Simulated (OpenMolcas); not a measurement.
## Multiconfigurational calculation, with input and output: Mn⁴⁺

- system: Mn⁴⁺, among 6 point charges of −2 e at 1.74 Å, octahedron (Oh), whose field is part of the energies.
- method: state-averaged SS-CASPT2, IPEA shift 0.25, imaginary shift 0.1 hartree, closed shells 3s 3p correlated, active space 3 electrons in the shell 3d, basis ANO-RCC-VTZP, DKH2 scalar Hamiltonian, spin-orbit coupling by RASSI with atomic mean-field integrals (OpenMolcas)

The input:
```
&GATEWAY
Coord
1

Mn 0.0 0.0 0.0
Basis=ANO-RCC-VTZP
Group=XYZ
NoMove
AngMom=0.0 0.0 0.0
AMFI
XField
3 Angstrom 0
1.740000 0.000000 0.000000 -2.000000
0.000000 1.740000 0.000000 -2.000000
0.000000 0.000000 1.740000 -2.000000
&SEWARD
&RASSCF
FileOrb=start.orb
Symmetry=1
Spin=4
nActEl=3 0 0
Inactive=3 6
Ras2=5 0
CIRoot=10 10 1
SDav=10
CIMx=300
Iter=120 100
PrWF=0.3
OrbListing=Nothing
MaxOrb=0
>>> COPY $Project.JobIph JOB001
&RASSCF
FileOrb=start.orb
Symmetry=1
Spin=2
nActEl=3 0 0
Inactive=3 6
Ras2=5 0
CIRoot=40 40 1
SDav=40
CIMx=300
Iter=120 100
PrWF=0.3
OrbListing=Nothing
MaxOrb=0
>>> COPY $Project.JobIph JOB002
&RASSI
NrOfJobIphs=2 10 40
1 2 3 4 5 6 7 8 9 10
1 2 3 4 5 6 7 8 9 10 11 12 13 14 15 16 17 18 19 20 21 22 23 24 25 26 27
28 29 30 31 32 33 34 35 36 37 38 39 40
IphNames
JOB001
JOB002
EJob
SpinOrbit
DIPRint=1.0
SOCoupling=1000.0
Subsets=2
Property=9
'ANGMOM' 1 'ANGMOM' 2 'ANGMOM' 3 'MLTPL  1' 1 'MLTPL  1' 2 'MLTPL  1' 3
'AMFI' 1 'AMFI' 2 'AMFI' 3
SOProperty=3
'ANGMOM' 1 'ANGMOM' 2 'ANGMOM' 3
>>> COPY JOB001 $Project.JobIph
&CASPT2
Multistate=10 1 2 3 4 5 6 7 8 9 10
NoMult
Frozen=2 3
IPEA=0.25
Imaginary=0.1
MaxIter=60
WThr=0.0 0.3 0.05
PrWF=0.5
NoMix
>>> COPY JOB002 $Project.JobIph
&CASPT2
Multistate=40 1 2 3 4 5 6 7 8 9 10 11 12 13 14 15 16 17 18 19 20 21 22
23 24 25 26 27 28 29 30 31 32 33 34 35 36 37 38 39 40
NoMult
Frozen=2 3
IPEA=0.25
Imaginary=0.1
MaxIter=60
WThr=0.0 0.3 0.05
PrWF=0.5
NoMix
```

The file start.orb holds starting orbitals from an earlier step. A driver script formed the levels outside the program, from RASSI's spin-orbit matrix and the CASPT2 energies (for multi-state variants, the effective Hamiltonian), averaged over the components of each term or state. The log and the time are those of the CASPT2 step.

Hardware: 1 thread of Arm Neoverse V1, 24 GiB of memory available, shared host.

Command:
```bash
OMP_NUM_THREADS=1 MOLCAS_MEM=1689 MOLCAS_PROJECT=a pymolcas a.inp > a.log  # once for each step of the input, in one work folder
```

The program's output (extracts):
```
--- CASPT2 ---
Orbital specifications:
      -----------------------

      Symmetry species                           1   2
                                                ag  au
      Frozen orbitals                            2   3
      Inactive orbitals                          1   3
      Active orbitals                            5   0
      Secondary orbitals                        22  23
      Deleted orbitals                           0   0
      Number of basis functions                 30  29
Type of calculation                        SS-CASPT2
      Fock operator                              state-specific
      IPEA shift                                 0.25
      Real shift                                 0.00
      Imaginary shift                            0.10
      The input orbitals will be transformed to quasi-canonical
Reference energy:       -1168.1887291228
      E2 (Non-variational):      -0.3247766473
      Shift correction:          -0.0000554065
      E2 (Variational):          -0.3248320538
      Total energy:           -1168.5135611765
      Residual norm:              0.0000004915
      Reference weight:           0.96257
      Contributions to the CASPT2 correlation energy
      Active & Virtual Only:         -0.0192977153
      One Inactive Excited:          -0.1489303408
      Two Inactive Excited:          -0.1565485912
Reference energy:       -1168.1662016441
      E2 (Non-variational):      -0.3260411168
      Shift correction:          -0.0000563683
      E2 (Variational):          -0.3260974850
      Total energy:           -1168.4922991292
      Residual norm:              0.0000007588
      Reference weight:           0.96222
      Contributions to the CASPT2 correlation energy
      Active & Virtual Only:         -0.0193580220
      One Inactive Excited:          -0.1498257160
      Two Inactive Excited:          -0.1568573788
::    CASPT2 Root  1     Total energy:  -1168.51356118
::    CASPT2 Root  2     Total energy:  -1168.49229913
::    CASPT2 Root  3     Total energy:  -1168.49285913
::    CASPT2 Root  4     Total energy:  -1168.49159926
::    CASPT2 Root  5     Total energy:  -1168.47742254
::    CASPT2 Root  6     Total energy:  -1168.47748998
::    CASPT2 Root  7     Total energy:  -1168.47750698
::    CASPT2 Root  8     Total energy:  -1168.41280894
::    CASPT2 Root  9     Total energy:  -1168.41280882
::    CASPT2 Root 10     Total energy:  -1168.41328621
--- CASPT2 ---
Orbital specifications:
      -----------------------

      Symmetry species                           1   2
                                                ag  au
      Frozen orbitals                            2   3
      Inactive orbitals                          1   3
      Active orbitals                            5   0
      Secondary orbitals                        22  23
      Deleted orbitals                           0   0
      Number of basis functions                 30  29
Type of calculation                        SS-CASPT2
      Fock operator                              state-specific
      IPEA shift                                 0.25
      Real shift                                 0.00
      Imaginary shift                            0.10
      The input orbitals will be transformed to quasi-canonical
Reference energy:       -1168.0854261948
      E2 (Non-variational):      -0.3380443152
      Shift correction:          -0.0000657322
      E2 (Variational):          -0.3381100474
      Total energy:           -1168.4235362421
      Residual norm:              0.0000004190
      Reference weight:           0.95975
      Contributions to the CASPT2 correlation energy
      Active & Virtual Only:         -0.0257860448
      One Inactive Excited:          -0.1531194847
      Two Inactive Excited:          -0.1591387857
Reference energy:       -1168.0854261948
      E2 (Non-variational):      -0.3381323863
      Shift correction:          -0.0000658255
      E2 (Variational):          -0.3381982118
      Total energy:           -1168.4236244066
      Residual norm:              0.0000004192
      Reference weight:           0.95972
      Contributions to the CASPT2 correlation energy
      Active & Virtual Only:         -0.0257862298
      One Inactive Excited:          -0.1532064436
      Two Inactive Excited:          -0.1591397129
::    CASPT2 Root  1     Total energy:  -1168.42353624
::    CASPT2 Root  2     Total energy:  -1168.42362441
::    CASPT2 Root  3     Total energy:  -1168.42044345
::    CASPT2 Root  4     Total energy:  -1168.42045871
::    CASPT2 Root  5     Total energy:  -1168.42044178
::    CASPT2 Root  6     Total energy:  -1168.41523914
::    CASPT2 Root  7     Total energy:  -1168.40865606
::    CASPT2 Root  8     Total energy:  -1168.40876090
::    CASPT2 Root  9     Total energy:  -1168.40848817
::    CASPT2 Root 10     Total energy:  -1168.39083537
::    CASPT2 Root 11     Total energy:  -1168.39070557
::    CASPT2 Root 12     Total energy:  -1168.39087027
::    CASPT2 Root 13     Total energy:  -1168.39083041
::    CASPT2 Root 14     Total energy:  -1168.39090381
::    CASPT2 Root 15     Total energy:  -1168.38985356
::    CASPT2 Root 16     Total energy:  -1168.38224906
::    CASPT2 Root 17     Total energy:  -1168.38213349
::    CASPT2 Root 18     Total energy:  -1168.37413235
::    CASPT2 Root 19     Total energy:  -1168.37413276
::    CASPT2 Root 20     Total energy:  -1168.37428394
::    CASPT2 Root 21     Total energy:  -1168.36312473
::    CASPT2 Root 22     Total energy:  -1168.36335085
::    CASPT2 Root 23     Total energy:  -1168.36325924
::    CASPT2 Root 24     Total energy:  -1168.36200245
::    CASPT2 Root 25     Total energy:  -1168.36251706
::    CASPT2 Root 26     Total energy:  -1168.36292875
::    CASPT2 Root 27     Total energy:  -1168.34282423
::    CASPT2 Root 28     Total energy:  -1168.34283297
::    CASPT2 Root 29     Total energy:  -1168.31037367
::    CASPT2 Root 30     Total energy:  -1168.30701621
```

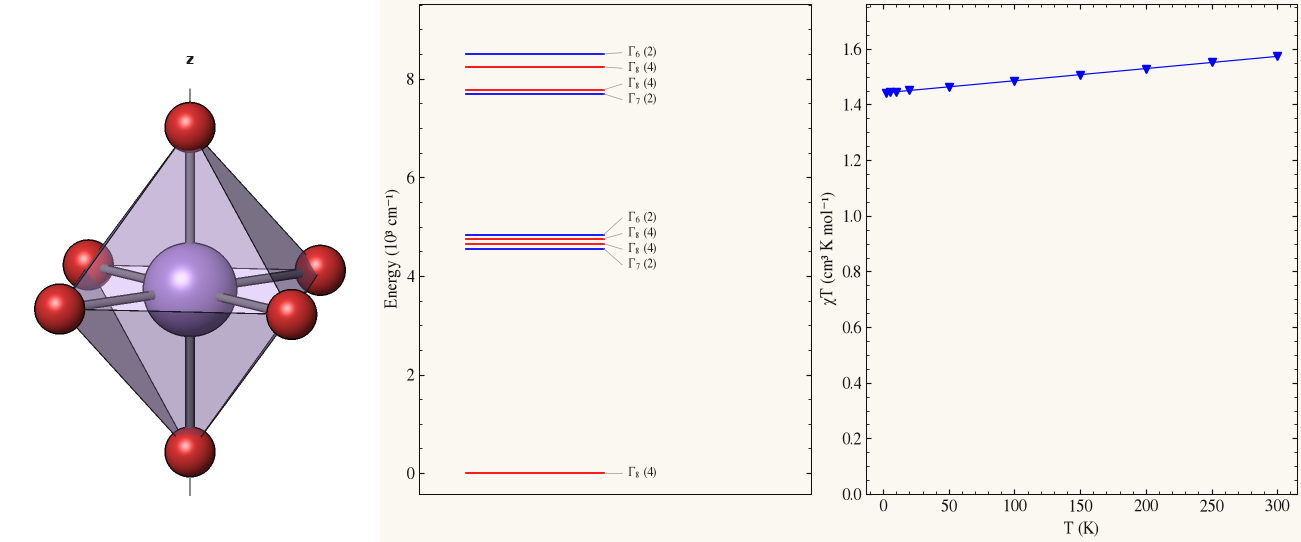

Figure 1. Mn⁴⁺ (3d³) among 6 point charges of −2 e at 1.74 Å, arranged as: octahedron (Oh), with its levels and susceptibility. Labels give the representation in O, Td, D4 or D3 as the site allows (double group for half-integer spin) where it could be assigned and, in brackets, the degeneracy; spin-free states, where drawn, share the zero of the spin-orbit levels. Powder susceptibility by Van Vleck's formula. The ground level is Γ₈, 4-fold degenerate, 100 % from states of spin multiplicity 4. The next level lies at 4,560 cm⁻¹ (Γ₇). χT is 1.44 cm³ K mol⁻¹ at 2 K and 1.57 at 300 K, an effective moment of 3.55 μB.

Results in brief:

- outcome: converged; degenerate states are split by up to 277 cm⁻¹
- energy of the lowest spin-free term: −1168.51356 hartree
- energy of the lowest spin-orbit level: −1168.51393 hartree
- CASPT2 correlation energy: −0.3248 hartree
- largest spread among components of a term: 276.5 cm⁻¹
- lowest reference weight: 0.953
- wall time: 6.2 s

Remarks:

The components of ⁴T2, which symmetry makes degenerate, are split by 277 cm⁻¹ in CASPT2, and those of 6 more by over 50 cm⁻¹. This is an artefact; the levels of such states rest on averages and are uncertain by about as much. Limits: point charges lack covalency, field too small at true ligand charges.
